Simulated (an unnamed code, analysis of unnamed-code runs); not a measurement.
# SrCl2 (Fm-3m):V_Cl, thermodynamic levels from a 48-atom cell

Wanted: the transition levels of a vacancy in SrCl2 (Fm-3m), from a cell of 48 host atoms with 1 Cl taken out.

Main program and level: unnamed code; place-levels on PBE runs: charge-transition levels and formation energies with image-charge correction and potential alignment at the atomic sites.

### Step 1. Starting point

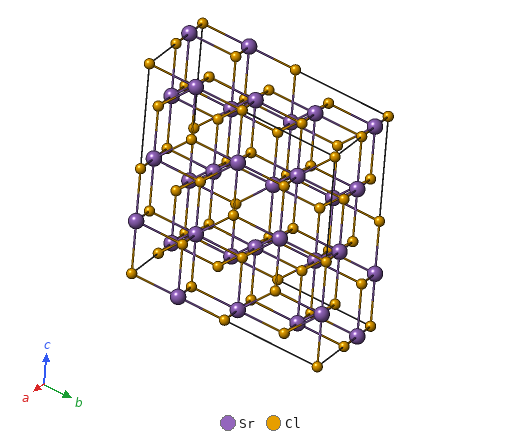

The cell as given, slightly off an axis (strontium purple, chlorine orange). Some periodic images of atoms are drawn too.

The cell holds 47 atoms: 16 Sr and 31 Cl. Its edges and angles: a = 12.192 Å, b = 12.192 Å, c = 12.192 Å, α = 109.5°, β = 109.5°, γ = 109.5°. It derives from SrCl2 (space group Fm-3m). Nearest the centre at fractional (0.500, 0.500, 0.250): Sr10 at 3.05 Å, Sr7 at 3.05 Å, Sr16 at 3.05 Å, Sr11 at 3.05 Å, Cl37 at 3.52 Å, Cl41 at 3.52 Å, Cl38 at 3.52 Å, Cl43 at 3.52 Å.

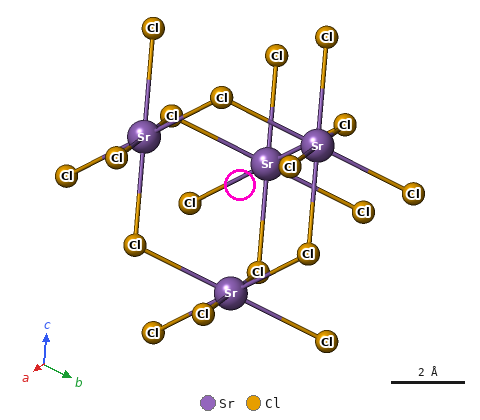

The atoms within 5 Å of the centre. A ring marks the centre wherever it is empty.

The host's dielectric constants go in as inputs: 2.88 for the electrons alone, 8.52 with the ions, computed on the host (DFPT, PBE).

The cell's shortest repeat is 12.2 Å.

### Step 2. What was run first

Levels follow from differences of total energies between charge states, each relaxed by itself.

Each atom starts 0.05 Å or so off its site in a random direction: a symmetric start keeps its symmetry, and would miss off-centre moves and Jahn–Teller distortions. Forces are taken at the zone centre alone. The cell holds 1 electron fewer than the neutral one, with a uniform background that keeps it neutral on the whole.

The sampling was tested on the host first: at the k-points planned (1x1x1 Gamma-centred) its energy lies 0.004 eV an atom from the dense-mesh value, under the bound of 0.02 eV set for this test; that bounds the host's error, not the defect's.

One state's input; the others differ in charge, spin, start and seed, and in occupations where the table says so.

The input, qp1.relax_smeared/input.yaml:

```yaml
crystal:
  lattice:
    - [-7.03877267, 7.03877267, 7.03877267]
    - [7.03877267, -7.03877267, 7.03877267]
    - [7.03877267, 7.03877267, -7.03877267]
  atoms:
    - { symbol: Sr, position: [0.0, 0.0, 0.0] }
    - { symbol: Sr, position: [0.0, 0.25, 0.75] }
    - { symbol: Sr, position: [0.0, 0.5, 0.5] }
[... 4 atom lines left out ...]
    - { symbol: Sr, position: [0.25, 0.75, 0.0] }
[... 2 atom lines left out ...]
    - { symbol: Sr, position: [0.5, 0.5, 0.0] }
    - { symbol: Sr, position: [0.5, 0.75, 0.75] }
[... 4 atom lines left out ...]
    - { symbol: Cl, position: [0.0, 0.0, 0.25] }
[... 1 atom line left out ...]
    - { symbol: Cl, position: [0.0, 0.5, 0.75] }
[... 1 atom line left out ...]
    - { symbol: Cl, position: [0.25, 0.0, 0.0] }
    - { symbol: Cl, position: [0.25, 0.25, 0.75] }
    - { symbol: Cl, position: [0.25, 0.5, 0.5] }
    - { symbol: Cl, position: [0.25, 0.75, 0.25] }
    - { symbol: Cl, position: [0.5, 0.0, 0.75] }
[... 1 atom line left out ...]
    - { symbol: Cl, position: [0.5, 0.5, 0.25] }
[... 1 atom line left out ...]
    - { symbol: Cl, position: [0.75, 0.0, 0.5] }
    - { symbol: Cl, position: [0.75, 0.25, 0.25] }
    - { symbol: Cl, position: [0.75, 0.5, 0.0] }
[... 6 atom lines left out ...]
    - { symbol: Cl, position: [0.25, 0.25, 0.25] }
    - { symbol: Cl, position: [0.25, 0.5, 0.0] }
[... 2 atom lines left out ...]
    - { symbol: Cl, position: [0.5, 0.25, 0.0] }
[... 1 atom line left out ...]
    - { symbol: Cl, position: [0.5, 0.75, 0.5] }
[... 2 atom lines left out ...]
    - { symbol: Cl, position: [0.75, 0.5, 0.5] }
    - { symbol: Cl, position: [0.75, 0.75, 0.25] }
  supercell: [1, 1, 1]
  defects: [{ vacancy: 26 }]
total_charge: 1
basis:
  ecutwfc: 420
  xc_grid: 2
hamiltonian:
  xc: pbe
kpoints:
  mp_grid: { grid: [1, 1, 1] }
scf:
  occupations: { method: fermi_dirac, width: 0.01 }
  max_iter: 60
output:
  forces: true
  charged_corrections: { epsilon: 2.88, static_epsilon: 8.52 }
relax:
  f_tol: 0.01
  max_steps: 80
  random_displacement: { amplitude: 0.05, seed: 7 }
checkpoint:
  write: "../qp1.relax_smeared.run"
  compress: false
  write_wavefunctions: true
  write_every: 100000
```

Started as:

```sh
$ dft run input.yaml --threads 4 --pin off --max-ram 7536MiB --backend cpu --events-out ev --progress --plain --runs-dir out
```

The run of this state that the levels use, under PBE:

The input, qp1.point/input.yaml:

```yaml
crystal:
  checkpoint: "../qp1.relax_smeared.run"
  host: checkpoint
total_charge: 1
basis:
  ecutwfc: 420
  xc_grid: 2
hamiltonian:
  xc: pbe
kpoints:
  mp_grid: { grid: [1, 1, 1] }
scf:
  occupations: { method: fermi_dirac, width: 0.01 }
  max_iter: 60
output:
  forces: true
  eigenvalues: true
  charged_corrections:
    epsilon: 2.88
    static_epsilon: 8.52
    defect_position: [0.5, 0.5, 0.25]
  eigenstates: { localisation: true }
  populations: true
  band_densities: [{ bands: [v1, v1] }, { bands: [c1, c1] }]
  write_density: true
  write_potential: true
  volumetric_format: npy
checkpoint:
  read: "../qp1.relax_smeared.run"
  write: "../qp1.point.run"
  compress: false
  write_wavefunctions: false
  write_every: 100000
```

Relaxations under PBE at the zone centre alone; times on 4 threads of Intel Xeon 6975P-C (Granite Rapids), shared host:

```
charge  moment (μB)  occupations    outcome  steps  largest displacement against the far atoms (Å)  time
    +1            0  fermi-dirac  converged      5                                            0.29  16 s
     0            1  fermi-dirac  converged      4                                            0.08  25 s
```

Single points under PBE at the zone centre alone; times on 4 threads of Intel Xeon 6975P-C (Granite Rapids), shared host:

```
charge  moment (μB)  occupations    outcome   time
    +1            0  fermi-dirac  converged  3.5 s
     0            1  fermi-dirac  converged   10 s
```

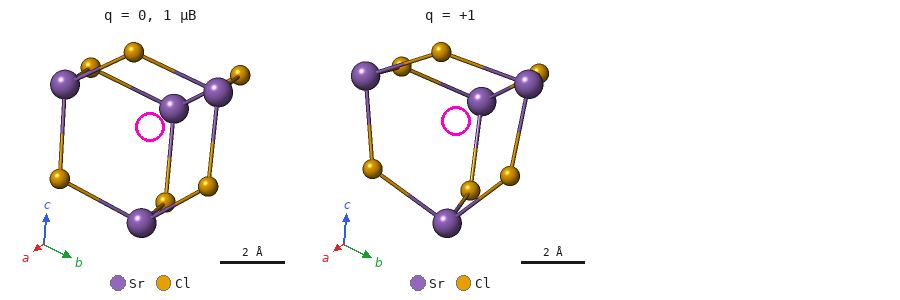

The structures near the centre after relaxation with PBE, by charge. A ring marks the centre wherever it is empty.

Distances (Å) from the ideal centre to the nearest atoms after relaxation with PBE:

```
charge  moment (μB)       1.       2.       3.       4.       5.       6.
     0            1  Sr 3.06  Sr 3.06  Sr 3.07  Sr 3.07  Cl 3.43  Cl 3.44
    +1            0  Cl 3.22  Cl 3.22  Cl 3.22  Cl 3.23  Cl 3.23  Cl 3.23
```

### Step 3. place-levels, PBE

A charged cell interacts with its images and the background, and its potential has another zero than the host's. place-levels removes the first by a point-charge model, screened by the static dielectric constant since the ions have relaxed around the charge, and the second by comparing potentials at atoms far from the defect.

The host is a run of the defect-free crystal in the same cutoffs, grids and k-points, so that basis and sampling errors cancel in part in the differences. Its band edges come from a run of the primitive cell that searches the zone for them. Chemical potentials are energies per atom of Cl (Cl2 molecule), run with the same functional and cutoff.

The input, levels.point.yaml:

```yaml
host:
  run: host.point.run
  levels_from: { run: edges.point.run }
states: [qp1.point.run, q0_M1.point.run]
geometry_from:
  qp1.point.run: qp1.relax_smeared.run
  q0_M1.point.run: q0_M1.relax_smeared.run
chemical_potentials:
  Cl:
    energy: -1079.444193
    dataset: "<sha256 of the dataset>"
epsilon: 2.88
static_epsilon: 8.52
vertical:
  - { from: qp1.point.run, to: qp1.point_neutral.run }
```

Started as:

```sh
$ dft place-levels levels.point.yaml -- --threads 4 --pin off --max-ram 7536MiB
```

Numbers of over 12 decimals in the logs are rounded to 6 here.

What it wrote:

```text
[... repeated set-up lines and file paths are left out, and long positions are rounded to six places ...]
(+1/0) 4.470 eV above the valence edge, 0.770 eV under the conduction edge
formation energy of charge +1: -0.166 eV with the Fermi level at the valence edge
formation energy of charge 0: +4.303 eV with the Fermi level at the valence edge
vertical +1 to 0: no energy, since no alignment is typed
  the change from vertical[0].from (qp1.point.run) to vertical[0].to (qp1.point_neutral.run): by its potential at epsilon 2.88 it stands at 0.499 0.500 0.250, with an rms radius of about 4.3 Å (2.5 2.5 2.5 Å across the planes of the cell's vectors); [...]
  edges by pbe of host.levels_from (edges.point.run), its mesh sampled to repeats of 34.84 Å (the valence edge -0.006 eV and the conduction edge -0.004 eV from those of the host's own run), gap 5.240 eV; the host is sampled to repeats of 12.19 Å
  the defect's cells are sampled to repeats of 12.19 Å, like sampling
  charge +1: -90295.0916 eV with its correction of +0.010 eV, at epsilon 8.52, aligned at sites: -0.2088 eV, mean over 13 atomic sites at or beyond 6.10 Å from the defect at [0.5000, 0.5000, 0.2500], with +0.000000 for the charge's moments and without [...]
  charge 0: +0.000 eV for its dipole among its images, +0.000 omitted
  of states[0] (qp1.point.run): it parts from the run at its places by a charge that spreads by about 2.5 Å along one vector (1.7 Å or more is wide), by its potential at epsilon 2.88, taken for that of held ions (one typed too small widens it), where the cell [...]
  of states[1] (q0_M1.point.run): its only k-point is the zone centre, where a defect's energies can be off by tenths of an eV or more: see "From the zone centre to a mesh" in the quickstart; stability_check_not_made
  of vertical[0].from (qp1.point.run): its only k-point is the zone centre, where a defect's energies can be off by tenths of an eV or more: see "From the zone centre to a mesh" in the quickstart; [...]
  of vertical[0].to (qp1.point_neutral.run): its only k-point is the zone centre, where a defect's energies can be off by tenths of an eV or more: see "From the zone centre to a mesh" in the quickstart
```

Run time: 0.14 s. Hardware: 4 threads of Intel Xeon 6975P-C (Granite Rapids), shared host.

Levels between the charges placed, in eV above the valence top:

```
     gap (eV)  (+1/0)
PBE      5.24    4.47
```

Corrections by state:

```
charge  moment (μB)  image terms and alignment (eV)  band filling (eV)  ε used  over the lowest of its charge, as the program ranks them, band filling apart (eV)
    +1          0.0                           0.010                  -    8.52                                                                              0.000
     0          1.0                           0.000                  -       -                                                                              0.000
```

The charged structures listed were also run neutral, and place-levels reads from each pair, by the potential or the spins, how wide the charge is by which they differ; that can be the carrier of either run.

```
charge  rms radius (Å)  spread where it is widest against the cell (Å)  wide from (Å)  reading
    +1             4.3                                            2.49           1.72     wide
```

The neutral runs of these pairs need not share the spin of the lowest neutral state, and very wide values only mean spread over the cell.

From the program's caveats on the states, each cut to its opening words:

- charge +1: it parts from the run at its places by a charge that spreads by about 2.5 Å along one vector (1.7 Å or more is wide), by its potential at epsilon 2.88, taken [...]
- charge +1, 0 (1 μB): its only k-point is the zone centre, where a defect's energies can be off by tenths of an eV or more
- charge +1: its alignment with the host at atomic sites is doubtful: the mean over the far sites moves by -0.2731 eV from their farther parts to their nearer, more than [...]
- charge 0 (1 μB): flagged: stability check not made

The host's formation energy from the elements is -2.536 eV per atom; it sets how far the chemical potentials can move.

Limit set by the element alone; other compounds of these elements are not counted. Chemical potentials from the elements' reference states: Cl 0.00 eV, Sr -7.61 eV. Formation energy by charge state (Cl-rich; gap 5.24 eV):

```
charge  at valence top (eV)  at conduction bottom (eV)  correction included (eV)
    +1                -0.17                       5.07                      0.01
     0                 4.30                       4.30                      0.00
```

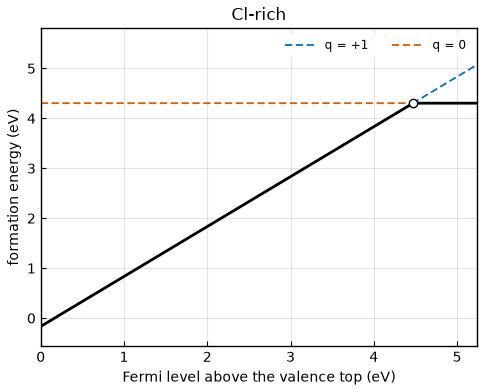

Formation energy against Fermi level; the thick line follows the lowest charge state and circles mark the transition levels.

Limit set by the element alone; other compounds of these elements are not counted. Chemical potentials from the elements' reference states: Sr 0.00 eV, Cl -3.80 eV. Formation energy by charge state (Sr-rich; gap 5.24 eV):

```
charge  at valence top (eV)  at conduction bottom (eV)  correction included (eV)
    +1                -3.97                       1.27                      0.01
     0                 0.50                       0.50                      0.00
```

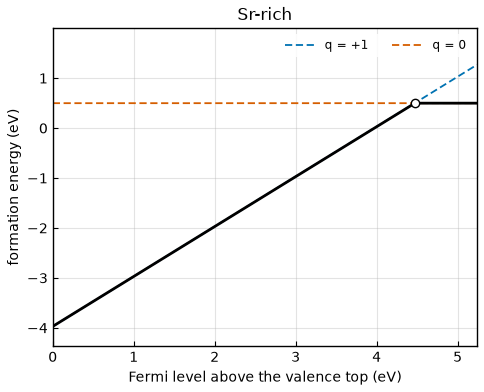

Formation energy against Fermi level; the thick line follows the lowest charge state and circles mark the transition levels.

### Step 4. What came out

```yaml
gap_of_the_host: 5.24 eV (PBE)
level_plus_1_over_0: 4.47 eV above the valence top
lowest_of_the_charges_placed_just_above_the_valence_top_0p02_ev: +1
lowest_of_the_charges_placed_just_below_the_conduction_bottom_0p02_ev: 0
lowest_formation_energy_at_mid_gap_of_the_charges_run_cl_rich: 2.45 eV
lowest_formation_energy_at_mid_gap_of_the_charges_run_sr_rich: -1.35 eV
```

What this shows: Of the charges placed (0 and +1), the lowest changes at 4.47 eV (+1/0) above the valence top, in a gap of 5.24 eV. Charges above +1 and below 0 were not placed, so these runs say nothing of levels that involve them. States placed: +1 at 0 μB; 0 at 1 μB. Other spin states or structures, where not listed, weren't placed. The program doubts the alignment of potentials for at least one state, a sign that the cell is small. Keep in mind: sampling at the zone centre alone can move energies of charged and open-shell states by tenths of an eV or more in cells of this size; PBE makes the gap too small and tends to spread out bound carriers; where a gas molecule sets a chemical potential or the host's formation energy, its binding is uncorrected.

[Logs are printed without paths, hosts, clocks, repeated set-up lines and the standing remarks that a program may print on its own settings, such as how far it seeks lower states.]

[Hosts, paths, dates, database ids (printed as entryN), source tags and the programs' standing remarks are cut or masked in the printed files.]

[Where a table of states has a column of steps, it counts the stored structures, which are thinned; the runs took as many ionic steps or more.]

[A defect's name tells the site on which it was built; relaxed atoms can leave that site.]

[For some hosts the program warned that the k-mesh of the response run may be too coarse for force constants and the static dielectric constant; such warnings are not shown here.]
